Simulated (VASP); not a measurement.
# Majority and minority states of HoBi

HoBi, cubic, space group Fm3̄m (No. 225); a = 6.258 Å. Computed with r²SCAN+U in VASP (8 × 8 × 8 k-points). An effective U acts on Ho f (7 eV). Moments: Ho 4.0 μB, on a single atom of the cell. Other orders can lie lower. The curves are smoothed (Gaussian, σ = 0.1 eV). Projections count the spheres around the atoms. Bands go on below the plot.

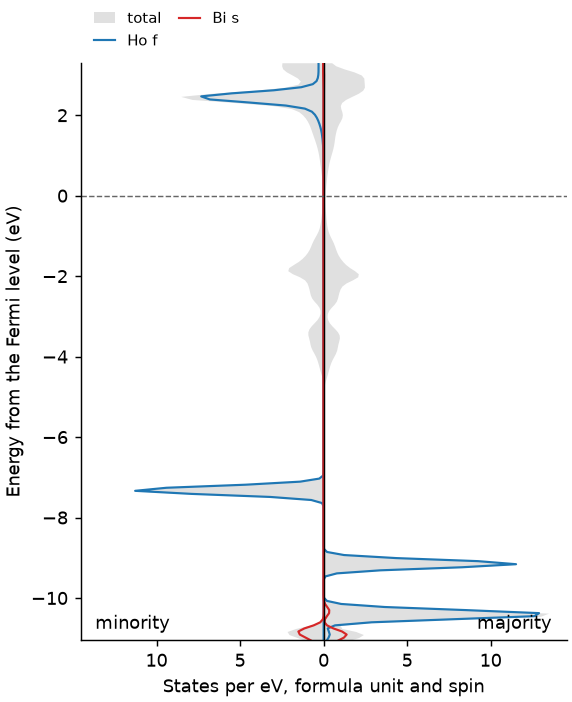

Filled majority states outnumber filled minority ones by 4.00 per formula unit: that is the net spin moment in μB. At the Fermi level the two spins have 0.088 (majority) and 0.049 (minority) states per eV and formula unit. Majority states prevail there. r²SCAN tends to exaggerate moments in metals, and gives one to some in which none is measured.

Spin–orbit coupling is left out. It splits the 6p states of Bi by over 1 eV, so the real states there look different.

The run (VASP, SCF and DOS, r2SCAN+U+rVV10, spin-polarised, HoBi, 2 atoms, k-mesh 8×8×8, cutoff 450 eV) took 2.8 min on 4 MPI ranks of Intel Xeon 6975P-C (Granite Rapids), shared host.
